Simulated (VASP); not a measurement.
# Where the states of ZrO₂ lie

ZrO₂, cubic, space group Fm3̄m (No. 225); a = 5.070 Å. Calculated in VASP with the r²SCAN functional and spin–orbit coupling (7 × 7 × 7 k-points). The curves are smoothed (Gaussian, σ = 0.1 eV). Projections count the spheres around the atoms, so they don't add up to the total; percentages are shares of the projected part. Zero is the top of the valence band.

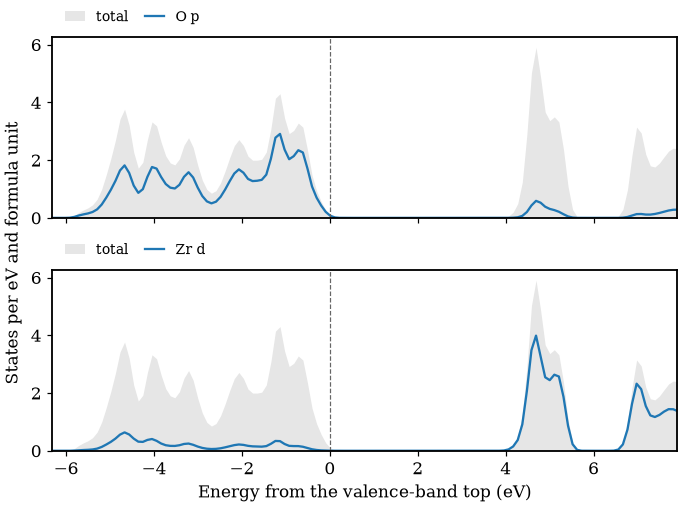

## Read from the plot

1. What are the lowest empty states made of?
2. Where in the plot is the highest peak of filled states, and what makes it?
3. What are the highest filled states made of?

## Answers

1. Mostly Zr d (88 %) with O p (10 %), counted over 1.5 eV from the edge.
2. Near −1.1 eV; mostly O p (87 %).
3. Nearly all O p (92 %), counted over the uppermost 1 eV.

r²SCAN as a rule gives too small a gap. Pure ZrO₂ takes this form only at high temperature.

Run time: 2.3 min on 4 MPI ranks of AMD EPYC 7R43 (Zen 3), shared host (VASP, SCF and DOS, r2SCAN, spin-orbit, ZrO2, 3 atoms, k-mesh 7×7×7, cutoff 520 eV).
